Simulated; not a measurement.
# P on the N site in Ge₃N₄: how the atoms around it move

P on the N site in Ge₃N₄, a crystal with space group P6₃/m: charge state +1, in a supercell of 56 atoms whose total spin moment was set to 1 μB. The atoms were relaxed with PBEsol.

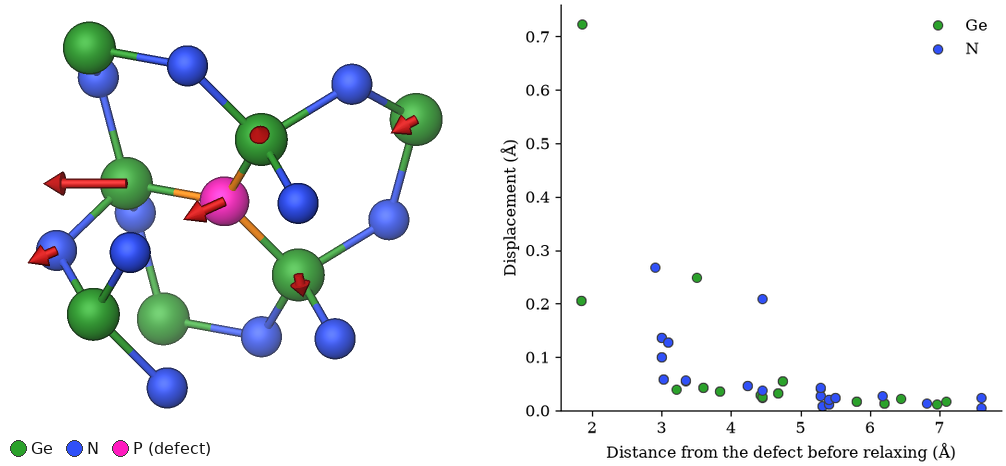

Left: the surroundings of the defect before relaxing, with arrows 2 times as long as the displacements. Right: how far each other atom moves.

The nearest neighbours of the P atom are three Ge. Their distance from it grows from 1.84 to 2.22 Å on average. They don't all do so alike: afterwards they lie between 2.18 and 2.31 Å away. P itself leaves the site's centre by 0.38 Å. The largest displacement of another atom is 0.72 Å; beyond 4.0 Å, half the shortest distance between a defect and its periodic image, no atom moves by more than 0.21 Å.

Measured cost: 4.9 min on 4 threads of Arm Neoverse V1, shared host (relaxation of atoms, PBEsol, spin-polarised, Ge24PN31, 56 atoms, charge +1, k-mesh 1×1×1, cutoff 420 eV).
